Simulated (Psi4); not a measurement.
# CSeO (SMILES O=C=[Se]): PBE/def2-TZVP

What is the vertical singlet–triplet gap of CSeO at PBE/def2-TZVP? Input form: a Python script.

The calculation is run with Psi4 1.11.

**What was measured.**

From NIST CCCBDB, for the gas: dipole moment 0.75 D.

The runs below are set against these values where they give the same quantity.

### Step 1. The structure to begin with

The species is CSeO (3 atoms), meant as a singlet with charge 0. SMILES: `O=C=[Se]`. The coordinates come from a PBE0-D4/def2-TZVP relaxation.

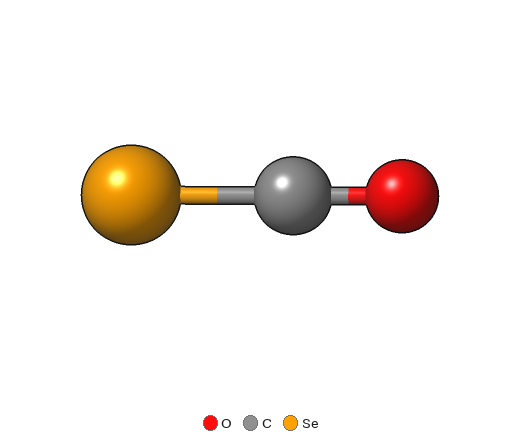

Viewed from a chosen angle; oxygen red, carbon grey, selenium orange.

### Step 2. A single-point energy at PBE/def2-TZVP

cose.xyz

```xyz
3
COSe
O     -0.819960     0.994920    -0.346520
C     -0.114120     0.138480    -0.048230
Se     0.934090    -1.133390     0.394750
```

cose.py

```python
import psi4

psi4.set_memory(2200000000)
psi4.set_num_threads(1)
psi4.core.set_output_file('output.dat', False)

with open('cose.xyz') as f:
    atoms = ''.join(f.readlines()[2:])
molecule = psi4.geometry('0 1\n' + atoms + 'symmetry c1\nno_reorient\nno_com')

psi4.set_options({
    'basis': 'def2-TZVP',
    'reference': 'rks',
    'puream': True,
    'e_convergence': 1e-09,
    'd_convergence': 1e-08,
    'scf_type': 'pk',
    'dft_radial_points': 99,
    'dft_spherical_points': 590,
})

E, wfn = psi4.energy('pbe', molecule=molecule, return_wfn=True)
psi4.oeprop(wfn, 'QUADRUPOLE', 'MAYER_INDICES', 'WIBERG_LOWDIN_INDICES')
print(f'total energy {E:.8f} hartree = {E * 27.211386:.5f} eV')
for k, v in sorted(psi4.core.scalar_variables().items()):
    print(f'{k:45s} {v:18.10f}')
```

On the command line:

```console
$ python cose.py
```

output.dat:

```text
[...]
  Running in c1 symmetry.
[...]
  Nuclear repulsion =  135.757233553286937
[...]
  Multiplicity = 1
[...]
  Nalpha       = 24
  Nbeta        = 24
[...]
    Number of basis functions: 110
[...]
   @RKS iter   1: -2513.66017579865638   -1.69866e+00   2.02397e-02 DIIS/ADIIS
[...]
   @RKS iter  11: -2514.46898609580967   -1.45519e-11   9.19436e-09 DIIS
[...]
    Orbital Energies [Eh]
    ---------------------
    Doubly Occupied:
       1A   -452.126250     2A    -57.437814     3A    -51.587055
       4A    -51.584329     5A    -51.584329     6A    -18.836407
       7A    -10.031095     8A     -7.569152     9A     -5.562158
      10A     -5.552777    11A     -5.552777    12A     -2.001072
      13A     -1.997039    14A     -1.997039    15A     -1.989817
      16A     -1.989817    17A     -1.057569    18A     -0.714290
      19A     -0.496451    20A     -0.430549    21A     -0.430549
      22A     -0.416853    23A     -0.254800    24A     -0.254800
[...]
  @RKS Final Energy: -2514.46898609580967
   => Energetics <=
    Nuclear Repulsion Energy =            135.7572335532869374
    One-Electron Energy =               -3767.0476875411554829
    Two-Electron Energy =                1217.4433712208865472
    DFT Exchange-Correlation Energy =    -100.6219033288274289
    Empirical Dispersion Energy =           0.0000000000000000
    VV10 Nonlocal Energy =                  0.0000000000000000
    Total Energy =                      -2514.4689860958096688
[...]
 Multipole Moments:
 ------------------------------------------------------------------------------------
     Multipole            Electronic (a.u.)      Nuclear  (a.u.)        Total (a.u.)
 ------------------------------------------------------------------------------------
 L = 1.  Multiply by 2.5417464519 to convert [e a0] to [Debye]
 Dipole X            :        -46.1472350           46.3259935            0.1787585
 Dipole Y            :         55.9930416          -56.2099414           -0.2168998
 Dipole Z            :        -19.5019429           19.5774871            0.0755441
 Magnitude           :                                                    0.2910447
 L = 2.  Multiply by 1.3450342976 to convert [e a0^2] to [Debye ang]
 Quadrupole XX       :       -146.5898338          125.4252095          -21.1646244
 Quadrupole XY       :        151.8924789         -152.1865624           -0.2940835
[...]
```

On the terminal:

```text
total energy -2514.46898610 hartree = -68422.18617 eV
CURRENT ENERGY                                  -2514.4689860958
CURRENT REFERENCE ENERGY                        -2514.4689860958
DD SOLVATION ENERGY                                 0.0000000000
DFT FUNCTIONAL TOTAL ENERGY                     -2514.4689860958
DFT TOTAL ENERGY                                -2514.4689860958
DFT VV10 ENERGY                                     0.0000000000
DFT XC ENERGY                                    -100.6219033288
GRID ELECTRONS ALPHA                               24.0000000041
GRID ELECTRONS BETA                                24.0000000041
GRID ELECTRONS TOTAL                               48.0000000081
NUCLEAR REPULSION ENERGY                          135.7572335533
ONE-ELECTRON ENERGY                             -3767.0476875412
PCM POLARIZATION ENERGY                             0.0000000000
PE ENERGY                                           0.0000000000
SCF ITERATION ENERGY                            -2514.4689860958
SCF ITERATIONS                                     11.0000000000
SCF TOTAL ENERGY                                -2514.4689860958
TWO-ELECTRON ENERGY                              1217.4433712209
XC GRID RADIAL POINTS                              99.0000000000
XC GRID SPHERICAL POINTS                          590.0000000000
XC GRID TOTAL POINTS                           165649.0000000000
```

It took 7.5 s on 1 thread of Intel Xeon 6975P-C (Granite Rapids), shared host; peak memory 0.95 GiB.

### Step 3. The triplet: energy and gradient at UPBE/def2-TZVP

calc.py

```python
import psi4

psi4.set_memory(2200000000)
psi4.set_num_threads(1)
psi4.core.set_output_file('cose.out', False)

mol = psi4.geometry("""
0 3
O     -0.819960     0.994920    -0.346520
C     -0.114120     0.138480    -0.048230
Se     0.934090    -1.133390     0.394750
symmetry c1
""")

psi4.set_options({
    'reference': 'uks',
    'puream': True,
    'e_convergence': 1e-09,
    'd_convergence': 1e-08,
    'scf_type': 'pk',
    'dft_radial_points': 99,
    'dft_spherical_points': 590,
    'maxiter': 100,
})

e = psi4.gradient('pbe/def2-TZVP')
print('gradient / Eh bohr^-1')
print(e.np.round(6))
```

On the command line:

```console
$ python calc.py
```

cose.out:

```text
[...]
  Running in c1 symmetry.
[...]
  Nuclear repulsion =  135.757233553286994
[...]
  Multiplicity = 3
[...]
  Nalpha       = 25
  Nbeta        = 23
[...]
    Number of basis functions: 110
[...]
   @UKS iter   1: -2513.48136447384604   -1.51985e+00   1.98820e-02 DIIS/ADIIS
[...]
   @UKS iter  16: -2514.30016096054078   -3.36513e-11   7.19633e-09 DIIS
[...]
   @S^2 Observed:                2.004287732E+00
[...]
    Orbital Energies [Eh]
    ---------------------
    Alpha Occupied:
       1A   -452.167293     2A    -57.476944     3A    -51.626992
       4A    -51.625137     5A    -51.622432     6A    -18.804020
       7A     -9.961328     8A     -7.609155     9A     -5.601077
      10A     -5.598256    11A     -5.588615    12A     -2.041663
      13A     -2.040732    14A     -2.033234    15A     -2.030922
      16A     -2.029564    17A     -1.027949    18A     -0.739734
      19A     -0.485570    20A     -0.420855    21A     -0.420539
      22A     -0.406563    23A     -0.301316    24A     -0.272288
      25A     -0.081944
    Alpha Virtual:
[...]
  @UKS Final Energy: -2514.30016096054078
   => Energetics <=
    Nuclear Repulsion Energy =            135.7572335532869943
    One-Electron Energy =               -3766.1562110473373650
    Two-Electron Energy =                1216.7690086260768112
    DFT Exchange-Correlation Energy =    -100.6701920925669071
    Empirical Dispersion Energy =           0.0000000000000000
    VV10 Nonlocal Energy =                  0.0000000000000000
    Total Energy =                      -2514.3001609605407793
[...]
 Multipole Moments:
 ------------------------------------------------------------------------------------
     Multipole            Electronic (a.u.)      Nuclear  (a.u.)        Total (a.u.)
 ------------------------------------------------------------------------------------
 L = 1.  Multiply by 2.5417464519 to convert [e a0] to [Debye]
 Dipole X            :         -0.0000230            0.0000204           -0.0000025
 Dipole Y            :         -0.0000042            0.0000033           -0.0000008
 Dipole Z            :         -7.6753434            6.9137847           -0.7615587
 Magnitude           :                                                    0.7615587
[...]
  -Total Gradient:
     Atom            X                  Y                   Z
    ------   -----------------  -----------------  -----------------
       1        0.000000580110     0.000000605078    -0.130020016232
       2       -0.000001227918    -0.000001054307     0.067143927828
       3        0.000000647923     0.000000449252     0.062876398925
[...]
```

On the terminal:

```text
gradient / Eh bohr^-1
[[ 1.0000e-06  1.0000e-06 -1.3002e-01]
 [-1.0000e-06 -1.0000e-06  6.7144e-02]
 [ 1.0000e-06  0.0000e+00  6.2876e-02]]
```

Run time: 20 s. Hardware: 1 thread of Intel Xeon 6975P-C (Granite Rapids), shared host; peak memory 0.95 GiB.

### Step 4. What came out

At PBE/def2-TZVP:

```
                                        quantity           value
                           singlet: total energy  -2514.46899 Eh
                          singlet: dipole moment          0.74 D
                            singlet: HOMO energy        -6.93 eV
                            singlet: LUMO energy        -1.94 eV
                          singlet: HOMO–LUMO gap         5.00 eV
                           triplet: total energy  -2514.30016 Eh
                          triplet: dipole moment          1.94 D
     triplet: HOMO energy (highest over α and β)        -2.23 eV
                                   triplet: ⟨S²⟩           2.004
               triplet: largest force on an atom      6.686 eV/Å
vertical energy of the triplet above the singlet        4.594 eV
```

In words: At this shape the triplet lies 4.59 eV (106 kcal/mol) above the singlet. At PBE/def2-TZVP: Experiment gives 0.75 D for the dipole moment (NIST CCCBDB), so the computed value is 0.01 D (1.4 %) too low.
